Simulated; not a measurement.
# Where the states of square MgCl₂ trilayer lie

Square MgCl₂ trilayer, with a = 3.933 Å in the plane. Computed with PBEsol (a plane-wave cutoff of 420 eV and 8 × 8 × 1 k-points). The curves are smoothed (Gaussian, σ = 0.1 eV). Zero is the top of the valence band. Much of the empty weight without a curve is what the projection leaves unassigned; the run counts them as Mg 3p, though other empty shells have a part in them.

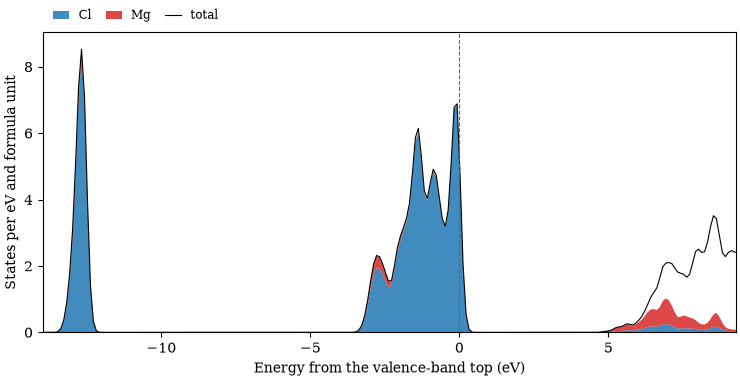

At the top of the valence band, within 1 eV of its edge, the states are Cl 3p alone. The gap is 4.9 eV wide. Two groups of filled states stand apart in the plot, 9.0 eV from each other: 12 electrons per formula unit between −3.3 and 0.0 eV (Cl 3p leads) and 4 electrons per formula unit between −13.4 and −12.3 eV (Cl 3s leads). The tallest filled peak in the plot stands near −12.7 eV and is almost purely Cl 3s (96 %).

PBEsol as a rule gives too small a gap.

Measured cost: 40 s on 4 threads of Intel Xeon at 2.70GHz, shared host (SCF, states at listed k-points, fields at the nuclei and DOS, PBEsol, MgCl2, 9 atoms, k-mesh 8×8×1, cutoff 420 eV).
